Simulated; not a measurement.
# ε₂ of RbCl: r²SCAN, PBE and LDA compared

RbCl (space group Fm3̄m, No. 225), a = 6.548 Å. The same cell was run with r²SCAN, PBE and LDA on 8 × 8 × 8 k-points, from independent transitions between the bands. The plot shows ε₂.

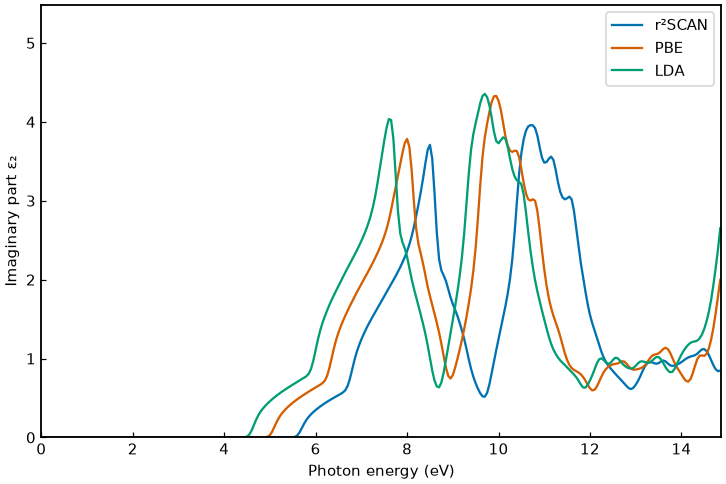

```
functional  smallest vertical gap (eV)    ε∞  one peak of ε₂ (eV)
    r²SCAN                        5.65  2.46                 10.7
       PBE                        5.05  2.60                  9.9
       LDA                        4.60  2.72                  9.7
```

r²SCAN opens the widest vertical gap, 5.65 eV, 1.05 eV more than LDA, and has the lowest ε∞. Small bumps can be left over from the k-mesh. The attraction between electron and hole is left out; with a gap this wide it binds excitons that shape the first part of a measured spectrum. Local fields are left out. All of these functionals as a rule give too small a gap.

Values given without a source come from calculations.

Wall times of the underlying runs (SCF and optical response, RbCl, 2 atoms, k-mesh 6×6×6, dense mesh 8×8×8), all on 4 threads of Intel Xeon Platinum 8488C (Sapphire Rapids), shared host:

| level | cutoff | wall time |
| --- | --- | --- |
| PBE | 420 eV | 3.4 s |
| LDA | 420 eV | 3.5 s |
| r2SCAN | 500 eV | 6.1 s |
